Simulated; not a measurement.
## Run report: FeI₂, single-point calculation

System: FeI₂ (P-3m1, 3 atoms in the cell).
Method: DFT PBE, scalar-relativistic, plane waves, PAW.

The structure derives from an entry of the Crystallography Open Database. It belongs to a series of runs on one base structure; here: flat spin spiral, q = 0.25 M.

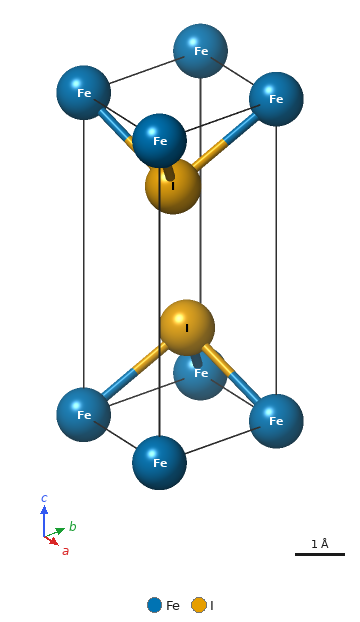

*The input geometry (ball-and-stick view of the cell of the calculation, seen slightly off an axis). An atom can appear more than once, as a periodic image.*

Near neighbours in the periodic cell (some may lie outside the picture): Fe has 6 I at 2.81 Å; I has 3 Fe at 2.81 Å.

**Input**
```yaml
crystal:
  lattice:
    - [3.999547201, 0.0, 0.0]
    - [-1.9997736005, 3.4637094797, 0.0]
    - [0.0, 0.0, 6.8872333438]
  atoms:
    - { symbol: Fe, position: [0.0, 0.0, 0.0], spin: 3.78, spin_axis: [1.0, 0.0, 0.0] }
    - { symbol: I, position: [0.3333333333, 0.6666666667, 0.2337043722] }
    - { symbol: I, position: [0.6666666667, 0.3333333333, 0.7662956278] }
basis:
  ecutwfc: 420
  ecutrho_ratio: 4
kpoints:
  mp_grid: { grid: [10, 10, 6] }
hamiltonian:
  xc: pbe
scf:
  occupations: { method: gaussian, width: 0.05 }
output:
  forces: true
  stress: false
  eigenvalues: true
  populations: true
magnetization:
  noncollinear: true
  spin_orbit: false
  spin_spiral: { q: [0.125, 0.0, 0.0] }
```

Machine: 4 threads of Intel Xeon (Granite Rapids), 32 GiB of memory available, shared host.

Command:
```bash
dft run input.yaml --threads 4 --pin off --max-ram 9216MiB --backend cpu --events-out ev --progress --plain --runs-dir out
```

**The program's output**
```
Engine: dft, x86_64-unknown-linux-gnu
Pseudopotentials: kind: paw
Pseudopotential: Fe, paw, valence charge 16, recommended cutoff 420 eV (normal), Fe.paw
Pseudopotential: I, paw, valence charge 17, recommended cutoff 420 eV (normal), I.paw
Functional definition: PBE
  parameter kappa = 0.804
  parameter beta = 0.06672455060314922
  exchange = pbe_x(kappa = kappa, mu = beta*pi^2/3)
  correlation = pbe_c(beta = beta)
Crystal: 3 atoms, lattice volume = 95.411 Å³
Basis set: ecut = 420 eV, 1907 PW (Γ), exchange–correlation on 60×60×100 points (8 copies of the dense FFT grid, shifted against one another)
Bands: 60, of which v1, the nominal top of the filled ones, is band 50 counted from 1 (49 counted from 0)
Symmetry: 2 space group operations
k-points: 172 of 600
Spin spiral: q = (0.125, 0, 0) of the reciprocal vectors; moments are told in the frame that turns with it, a site's in that at the site
Non-local potential: Fe, projectors of the file, l = 0: 3, l = 1: 2, l = 2: 3, l = 3: 1
Non-local potential: I, projectors of the file, l = 0: 2, l = 1: 2, l = 2: 2, l = 3: 2
PAW form: soft (Blöchl's): semilocal exchange-correlation on the pseudo side does not see the compensation charge
PAW one-centre angular grid: Fe, 590 points (default); XC on 64 Gauss nodes
PAW one-centre angular grid: I, 590 points (default); XC on 64 Gauss nodes
Initial density: superposition of atomic densities (chi_scale 0.1, normalization cell, long waves kept (reshape's long-wave potential 0.11 eV rms))
Starting moments: Σ|m| = 3.78 μB on 1 of 3 sites
Initial wavefunctions: pseudopotential atomic-orbital guess
Functional: x = pbe(κ = 0.804, μ = 0.2195149727645171), c = pbe(β = 0.06672455060314922)
SCF iter   1: F=—  HF=-19514.237837 eV  |F-HF|=—  |Δ(HF+E_count)|=         —  Δρ=2.86e-1  dr2=1.13e2  dr2_m=1.30e1  ethr=3.10e-3  |M|=5.07e-1 ∫|m|=6.79e-1 μB  |m|>n=0.0e0 m-floor=0.0e0 τ_xc=1.4e-2 mc-row=0.0e0  β_m=0.30  ⟨swp⟩=8.4  Hψ=41886  notcnv=0  defer=61
preconditioner: auto → Kerker (q_TF=auto, 2.450 Å⁻¹)  [metal: Δε(μ)=0.005 eV  Ē_g=8.316 eV  σ=0.050 eV  W_gap=0.06  n_scr=22 (ndim 8)  ℏωp=17.8 eV  f_vac=0.112  D(μ)=2.63/eV (n_scr^D=22)]
spin=Noncollinear: Kerker preconditioning applied to the charge; magnetization (m_x, m_y, m_z) channels mix plain (no charge-response kernel on spin).
SCF iter   2: F=—  HF=-19509.513406 eV  |F-HF|=—  |Δ(HF+E_count)|=    4.72e0  Δρ=1.59e-1  dr2=1.56e1  dr2_m=6.61e-1  ethr=3.10e-3  |M|=3.91e0 ∫|m|=3.94e0 μB  |m|>n=0.0e0 m-floor=0.0e0 τ_xc=5.3e-3 mc-row=0.0e0  β_m=1.00  ⟨swp⟩=4.5  Hψ=25472  notcnv=0  defer=618
SCF iter   3: F=—  HF=-19506.647005 eV  |F-HF|=—  |Δ(HF+E_count)|=    2.87e0  Δρ=6.22e-2  dr2=2.34e0  dr2_m=3.74e-2  ethr=3.10e-3  |M|=3.92e0 ∫|m|=3.96e0 μB  |m|>n=0.0e0 m-floor=0.0e0 τ_xc=1.7e-2 mc-row=0.0e0  β_m=1.00  ⟨swp⟩=4.0  Hψ=23856  notcnv=0  defer=731
SCF iter   4: F=—  HF=-19506.616716 eV  |F-HF|=—  |Δ(HF+E_count)|=   3.03e-2  Δρ=4.72e-2  dr2=3.34e0  dr2_m=2.67e-1  ethr=3.10e-3  |M|=3.47e0 ∫|m|=3.51e0 μB  |m|>n=0.0e0 m-floor=0.0e0 τ_xc=1.4e-2 mc-row=0.0e0  β_m=0.30  ⟨swp⟩=3.9  Hψ=22891  notcnv=0  defer=677
SCF iter   5: F=—  HF=-19506.469884 eV  |F-HF|=—  |Δ(HF+E_count)|=   1.47e-1  Δρ=1.69e-2  dr2=8.72e-2  dr2_m=6.39e-2  ethr=3.10e-3  |M|=3.90e0 ∫|m|=3.94e0 μB  |m|>n=0.0e0 m-floor=0.0e0 τ_xc=1.0e-2 mc-row=0.0e0  β_m=1.00  ⟨swp⟩=3.1  Hψ=13771  notcnv=0  defer=622
SCF iter   6: F=—  HF=-19506.497889 eV  |F-HF|=—  |Δ(HF+E_count)|=   2.80e-2  Δρ=1.56e-2  dr2=2.98e-1  dr2_m=5.51e-3  ethr=1.74e-4  |M|=3.92e0 ∫|m|=3.97e0 μB  |m|>n=0.0e0 m-floor=0.0e0 τ_xc=1.1e-2 mc-row=0.0e0  β_m=1.00  ⟨swp⟩=3.1  Hψ=20767  notcnv=0  defer=612
SCF iter   7: F=—  HF=-19506.489913 eV  |F-HF|=—  |Δ(HF+E_count)|=   7.98e-3  Δρ=4.19e-3  dr2=5.59e-3  dr2_m=4.13e-3  ethr=1.74e-4  |M|=3.90e0 ∫|m|=3.95e0 μB  |m|>n=0.0e0 m-floor=0.0e0 τ_xc=1.1e-2 mc-row=0.0e0  β_m=0.30  ⟨swp⟩=3.0  Hψ=16704  notcnv=0  defer=657
SCF iter   8: F=—  HF=-19506.527838 eV  |F-HF|=—  |Δ(HF+E_count)|=   3.79e-2  Δρ=7.56e-3  dr2=6.25e-2  dr2_m=5.68e-3  ethr=1.12e-5  |M|=3.89e0 ∫|m|=3.94e0 μB  |m|>n=0.0e0 m-floor=0.0e0 τ_xc=1.1e-2 mc-row=0.0e0  β_m=0.30  ⟨swp⟩=3.0  Hψ=21547  notcnv=0  defer=658
SCF iter   9: F=—  HF=-19506.541156 eV  |F-HF|=—  |Δ(HF+E_count)|=   1.33e-2  Δρ=3.22e-3  dr2=1.29e-2  dr2_m=1.29e-3  ethr=1.12e-5  |M|=3.90e0 ∫|m|=3.95e0 μB  |m|>n=0.0e0 m-floor=0.0e0 τ_xc=1.1e-2 mc-row=0.0e0  β_m=1.00  ⟨swp⟩=2.0  Hψ=19446  notcnv=0  defer=658
SCF iter  10: F=—  HF=-19506.549737 eV  |F-HF|=—  |Δ(HF+E_count)|=   8.58e-3  Δρ=1.74e-3  dr2=1.90e-3  dr2_m=7.14e-4  ethr=1.12e-5  |M|=3.90e0 ∫|m|=3.96e0 μB  |m|>n=0.0e0 m-floor=0.0e0 τ_xc=1.2e-2 mc-row=0.0e0  β_m=1.00  ⟨swp⟩=2.0  Hψ=19616  notcnv=0  defer=654
SCF iter  11: F=—  HF=-19506.552785 eV  |F-HF|=—  |Δ(HF+E_count)|=   3.05e-3  Δρ=1.03e-3  dr2=1.94e-4  dr2_m=2.67e-4  ethr=3.81e-6  |M|=3.91e0 ∫|m|=3.96e0 μB  |m|>n=0.0e0 m-floor=0.0e0 τ_xc=1.2e-2 mc-row=0.0e0  β_m=1.00  ⟨swp⟩=2.0  Hψ=13570  notcnv=0  defer=649
SCF iter  12: F=—  HF=-19506.555511 eV  |F-HF|=—  |Δ(HF+E_count)|=   2.73e-3  Δρ=9.48e-4  dr2=3.78e-4  dr2_m=1.14e-4  ethr=3.89e-7  |M|=3.91e0 ∫|m|=3.96e0 μB  |m|>n=0.0e0 m-floor=0.0e0 τ_xc=1.2e-2 mc-row=0.0e0  β_m=1.00  ⟨swp⟩=2.0  Hψ=18437  notcnv=0  defer=649
SCF iter  13: F=—  HF=-19506.557307 eV  |F-HF|=—  |Δ(HF+E_count)|=   1.80e-3  Δρ=1.10e-3  dr2=5.14e-4  dr2_m=6.79e-5  ethr=3.89e-7  |M|=3.91e0 ∫|m|=3.96e0 μB  |m|>n=0.0e0 m-floor=0.0e0 τ_xc=1.2e-2 mc-row=0.0e0  β_m=0.30  ⟨swp⟩=2.0  Hψ=18364  notcnv=0  defer=649
Mixer restart at iter 13: flushing history
spin-set hold released at iteration 13 (site moments contracting): the magnetisation degrees of freedom join the quasi-Newton model from the next iteration; the mixer history was flushed
SCF iter  14: F=—  HF=-19506.558101 eV  |F-HF|=—  |Δ(HF+E_count)|=   7.94e-4  Δρ=4.40e-4  dr2=5.22e-5  dr2_m=1.84e-5  ethr=3.89e-7  |M|=3.91e0 ∫|m|=3.96e0 μB  |m|>n=0.0e0 m-floor=0.0e0 τ_xc=1.2e-2 mc-row=0.0e0  β_m=0.55  ⟨swp⟩=2.0  Hψ=18719  notcnv=0  defer=649
SCF iter  15: F=—  HF=-19506.559024 eV  |F-HF|=—  |Δ(HF+E_count)|=   9.23e-4  Δρ=6.68e-4  dr2=1.42e-4  dr2_m=9.97e-5  ethr=1.04e-7  |M|=3.91e0 ∫|m|=3.96e0 μB  |m|>n=0.0e0 m-floor=0.0e0 τ_xc=1.3e-2 mc-row=0.0e0  β_m=0.76  ⟨swp⟩=2.6  Hψ=18788  notcnv=0  defer=649
SCF iter  16: F=—  HF=-19506.559282 eV  |F-HF|=—  |Δ(HF+E_count)|=   2.58e-4  Δρ=7.30e-4  dr2=2.30e-4  dr2_m=1.05e-4  ethr=1.04e-7  |M|=3.91e0 ∫|m|=3.96e0 μB  |m|>n=0.0e0 m-floor=0.0e0 τ_xc=1.3e-2 mc-row=0.0e0  β_m=0.86  ⟨swp⟩=2.5  Hψ=19377  notcnv=0  defer=649
SCF iter  17: F=—  HF=-19506.559515 eV  |F-HF|=—  |Δ(HF+E_count)|=   2.32e-4  Δρ=6.08e-4  dr2=9.89e-5  dr2_m=7.66e-5  ethr=1.04e-7  |M|=3.91e0 ∫|m|=3.96e0 μB  |m|>n=0.0e0 m-floor=0.0e0 τ_xc=1.3e-2 mc-row=0.0e0  β_m=0.31  ⟨swp⟩=2.7  Hψ=18955  notcnv=0  defer=648
SCF iter  18: F=—  HF=-19506.559653 eV  |F-HF|=—  |Δ(HF+E_count)|=   1.39e-4  Δρ=3.57e-4  dr2=3.30e-5  dr2_m=2.83e-5  ethr=1.04e-7  |M|=3.91e0 ∫|m|=3.96e0 μB  |m|>n=0.0e0 m-floor=0.0e0 τ_xc=1.3e-2 mc-row=0.0e0  β_m=0.97  ⟨swp⟩=2.1  Hψ=18535  notcnv=0  defer=648
SCF iter  19: F=—  HF=-19506.560061 eV  |F-HF|=—  |Δ(HF+E_count)|=   4.08e-4  Δρ=4.04e-4  dr2=3.68e-5  dr2_m=3.31e-5  ethr=6.61e-8  |M|=3.91e0 ∫|m|=3.96e0 μB  |m|>n=0.0e0 m-floor=0.0e0 τ_xc=1.3e-2 mc-row=0.0e0  β_m=0.33  ⟨swp⟩=3.0  Hψ=27041  notcnv=0  defer=648
SCF iter  20: F=—  HF=-19506.560256 eV  |F-HF|=—  |Δ(HF+E_count)|=   1.95e-4  Δρ=1.96e-4  dr2=9.06e-6  dr2_m=8.47e-6  ethr=6.61e-8  |M|=3.90e0 ∫|m|=3.96e0 μB  |m|>n=0.0e0 m-floor=0.0e0 τ_xc=1.3e-2 mc-row=0.0e0  β_m=0.65  ⟨swp⟩=2.9  Hψ=19438  notcnv=0  defer=647
SCF iter  21: F=—  HF=-19506.560416 eV  |F-HF|=—  |Δ(HF+E_count)|=   1.60e-4  Δρ=2.50e-4  dr2=1.90e-5  dr2_m=1.24e-5  ethr=1.81e-8  |M|=3.90e0 ∫|m|=3.96e0 μB  |m|>n=0.0e0 m-floor=0.0e0 τ_xc=1.3e-2 mc-row=0.0e0  β_m=0.95  ⟨swp⟩=3.2  Hψ=27402  notcnv=0  defer=647
SCF iter  22: F=—  HF=-19506.560419 eV  |F-HF|=—  |Δ(HF+E_count)|=   2.51e-6  Δρ=1.19e-4  dr2=5.72e-6  dr2_m=2.15e-6  ethr=1.81e-8  |M|=3.90e0 ∫|m|=3.96e0 μB  |m|>n=0.0e0 m-floor=0.0e0 τ_xc=1.3e-2 mc-row=0.0e0  β_m=0.98  ⟨swp⟩=2.2  Hψ=18992  notcnv=0  defer=650
SCF iter  23: F=—  HF=-19506.560424 eV  |F-HF|=—  |Δ(HF+E_count)|=   4.97e-6  Δρ=5.87e-5  dr2=1.27e-6  dr2_m=5.44e-7  ethr=1.14e-8  |M|=3.90e0 ∫|m|=3.96e0 μB  |m|>n=0.0e0 m-floor=0.0e0 τ_xc=1.3e-2 mc-row=0.0e0  β_m=0.99  ⟨swp⟩=2.0  Hψ=18367  notcnv=0  defer=650
SCF iter  24: F=—  HF=-19506.560423 eV  |F-HF|=—  |Δ(HF+E_count)|=   5.48e-7  Δρ=5.92e-5  dr2=8.89e-7  dr2_m=7.75e-7  ethr=2.55e-9  |M|=3.90e0 ∫|m|=3.96e0 μB  |m|>n=0.0e0 m-floor=0.0e0 τ_xc=1.3e-2 mc-row=0.0e0  β_m=0.94  ⟨swp⟩=3.0  Hψ=19685  notcnv=0  defer=650
SCF iter  25: F=—  HF=-19506.560424 eV  |F-HF|=—  |Δ(HF+E_count)|=   1.01e-6  Δρ=2.27e-5  dr2=1.49e-7  dr2_m=1.07e-7  ethr=1.78e-9  |M|=3.90e0 ∫|m|=3.96e0 μB  |m|>n=0.0e0 m-floor=0.0e0 τ_xc=1.3e-2 mc-row=0.0e0  β_m=0.97  ⟨swp⟩=2.9  Hψ=19361  notcnv=0  defer=650
iter 26 met the thresholds in force, and the SCF goes on: an eigenvalue changes by 1.02 meV, over its tolerance of 0.50 meV (output.eigenvalues, Limitations)
SCF iter  26: F=-19506.560424 eV  HF=-19506.560424 eV  |F-HF|=1.41e-8  |Δ(HF+E_count)|=   1.11e-7  Δρ=1.46e-5  dr2=6.35e-8  dr2_m=4.21e-8  ethr=2.00e-10  |M|=3.90e0 ∫|m|=3.96e0 μB  |m|>n=0.0e0 m-floor=0.0e0 τ_xc=1.3e-2 mc-row=0.0e0  β_m=0.99  ⟨swp⟩=15.7  Hψ=54928  notcnv=0
SCF iter  27: F=-19506.560424 eV  HF=-19506.560424 eV  |F-HF|=3.27e-11  |Δ(HF+E_count)|=   4.39e-8  Δρ=3.65e-6  dr2=5.22e-9  dr2_m=2.81e-9  ethr=1.27e-10  |M|=3.90e0 ∫|m|=3.96e0 μB  |m|>n=0.0e0 m-floor=0.0e0 τ_xc=1.3e-2 mc-row=0.0e0  ⟨swp⟩=3.2  Hψ=43738  notcnv=0
SCF 1 converged in 27 iterations: F = -19506.560424 eV  dr2 = 5.22e-9
  greatest PAW one-centre occupation: 1.002 electrons in one spin orbital (limit 2), on the Fe atom at site 0 (counted from 0), in its partial waves of l = 1
```

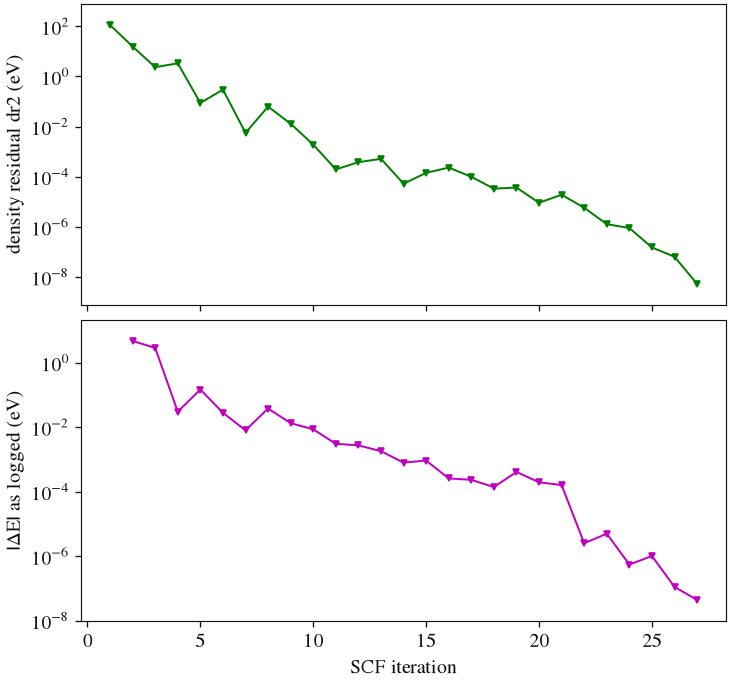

*Convergence of the self-consistent field: density residual dr2 and size of the energy change against the SCF iteration.*

The residual falls unevenly and jumps up by a factor of two or more 4 times on the way down.

```
SCF converged after 27 iterations
an eigenvalue changed by more than its tolerance at an iteration that met the thresholds in force, so the SCF went on 1 time: the last check found none over its tolerance
Magnetization: |M| = 3.9034 μB,  M = (+3.9034, -0.0000, +0.0000) μB
Absolute magnetization: 3.9603 μB (∫|m|, with the PAW one-centre terms)
  site 0: m = (+3.4174, -0.0000, +0.0000) μB, |m| = 3.4174 μB  (R = 1.16 Å)
  site 1: m = (+0.1453, -0.0004, +0.0000) μB, |m| = 0.1453 μB  (R = 1.16 Å)
  site 2: m = (+0.1453, +0.0004, +0.0000) μB, |m| = 0.1453 μB  (R = 1.16 Å)
Free energy (F): -19506.560424 eV
Harris-Foulkes:  -19506.560424 eV  (|F-HF|=3.27e-11)
Internal energy: -19506.556321 eV  (E = F + TS)
E sigma→0 (E₀):  -19506.558372 eV
Entropy (-TS):   -0.004104 eV (-1.368 meV/atom)
Fermi energy:    7.671717 eV
--- Per-component energies (eV) ---
  E_band       = -1118.591158
  E_kinetic    = 718.952410
  E_local      = -7717.614572  (includes V_loc(G=0)·N_el)
  E_nonlocal   = 48.756172
  E_hartree    = 3687.456975
  E_xc         = -369.776148
  E_vxc        = -403.297870  (∫ρ·V_xc dr)
  E_paw        = -11004.405008  (= ΣΔE_a)
  E_vpaw       = -1140.306313  (= ΣTr[D̂ρ^β])
  E_aug_tail   = 0.000771  (compensation charges beyond the density's cutoff)
  E_ewald      = -4869.926921
  E_smearing   = -0.004104  (= −TS)
  E_closure    = 0.000000  (closes the sum)
  Σ components = -19506.560424   (vs F -19506.560424, Δ=0.00e0)
--- Forces (eV/Å), atoms counted from 1 ---
  atom   1  Fe    -0.00000003    -0.00000002    -0.00000006
  atom   2  I      0.00628730     0.00362998    -0.01882834
  atom   3  I     -0.00628731    -0.00362998     0.01882841
  max |Σ_I F_I| component: 2.73e-8 eV/Å
--- Band table (eV; the first three rows and the last of 172) ---
  k-point 0: bands = ["-81.6830", "-77.8645", "-47.9901", "-47.6564", "-47.5742", "-44.0894", "-43.9647", "-43.9568", "-37.4898", "-37.4898", "-37.4897", "-37.4896", "-37.4774", "-37.4763", "-37.4751", "-37.4741", "-37.4703", "-37.4698", "-37.4582", "-37.4581", "-37.4579", "-37.4577", "-37.4470", "-37.4459", "-37.4459", "-37.4449", "-37.4407", "-37.4402", "-6.0715", "-5.9106", "-5.2410", "-5.0911", "2.3028", "2.6806", "3.5827", "3.5862", "4.4578", "4.6433", "4.9013", "5.2024", "5.2515", "6.1876", "6.2824", "6.3552", "6.3894", "6.4385", "6.5630", "7.1368", "7.2408", "7.4099", "7.4206", "7.9719", "9.0820", "9.1547", "10.7673", "11.2086", "11.7853", "11.9645", "13.4071", "13.6899"]
  k-point 1: bands = ["-81.6830", "-77.8645", "-47.9901", "-47.6564", "-47.5742", "-44.0894", "-43.9647", "-43.9568", "-37.4898", "-37.4898", "-37.4897", "-37.4896", "-37.4773", "-37.4763", "-37.4750", "-37.4741", "-37.4703", "-37.4699", "-37.4582", "-37.4581", "-37.4579", "-37.4577", "-37.4470", "-37.4459", "-37.4459", "-37.4449", "-37.4406", "-37.4402", "-6.0454", "-5.8844", "-5.2796", "-5.1294", "2.4291", "2.8229", "3.5846", "3.5880", "4.4588", "4.6463", "4.9011", "5.1999", "5.2606", "5.9541", "6.0431", "6.2436", "6.3324", "6.4382", "6.5535", "7.1412", "7.2555", "7.4091", "7.4210", "8.0091", "9.0995", "9.1561", "11.0587", "11.5211", "11.8146", "11.9997", "13.3811", "13.6641"]
  k-point 2: bands = ["-81.6830", "-77.8645", "-47.9901", "-47.6564", "-47.5742", "-44.0894", "-43.9647", "-43.9568", "-37.4898", "-37.4898", "-37.4897", "-37.4896", "-37.4773", "-37.4764", "-37.4750", "-37.4742", "-37.4702", "-37.4699", "-37.4582", "-37.4581", "-37.4579", "-37.4577", "-37.4470", "-37.4460", "-37.4458", "-37.4449", "-37.4406", "-37.4403", "-5.9841", "-5.8230", "-5.3655", "-5.2148", "2.7314", "3.1837", "3.5883", "3.5885", "4.4647", "4.6644", "4.9008", "5.0943", "5.2794", "5.4358", "5.4854", "6.1633", "6.2946", "6.4249", "6.5252", "7.1670", "7.2870", "7.4070", "7.4202", "8.0497", "9.1338", "9.1743", "11.5982", "11.8771", "12.0435", "12.1818", "13.3494", "13.5944"]
  k-point 171: bands = ["-81.6830", "-77.8645", "-47.9904", "-47.6568", "-47.5744", "-44.0899", "-43.9652", "-43.9571", "-37.4897", "-37.4895", "-37.4885", "-37.4884", "-37.4772", "-37.4765", "-37.4754", "-37.4746", "-37.4694", "-37.4691", "-37.4579", "-37.4576", "-37.4569", "-37.4567", "-37.4468", "-37.4462", "-37.4461", "-37.4454", "-37.4397", "-37.4395", "-5.1615", "-5.1046", "-4.9790", "-4.9008", "2.1705", "2.5227", "2.9745", "3.0666", "3.6502", "3.7809", "4.4490", "4.6797", "4.9441", "4.9496", "5.0904", "5.1919", "5.2024", "5.3053", "5.4031", "6.7818", "6.9612", "7.2719", "7.7287", "8.1828", "8.9150", "9.2122", "10.1170", "10.7706", "11.9032", "12.0117", "12.6952", "12.9319"]
--- Löwdin populations: 3 sites ---
  site symbol       q [e]
     0     Fe     15.1876
     1      I     17.2913
     2      I     17.2913
  spilling = 0.004597 (of n_electrons = 50.000000)
```

**Summary**

```csv
quantity,value
outcome,converged
space group (tolerance 0.01 Å),P-3m1 (164)
electrons treated,50
free energy,−19506.5604 eV
Fermi energy,7.672 eV
gap on the k-point mesh,none (metallic)
net moment of the cell,3.90 μB
integrated absolute moment,3.96 μB
largest force (length of the vector),0.020 eV/Å
wall time,98 s (CPU time 6.4 min)
peak memory,1.8 GiB
```
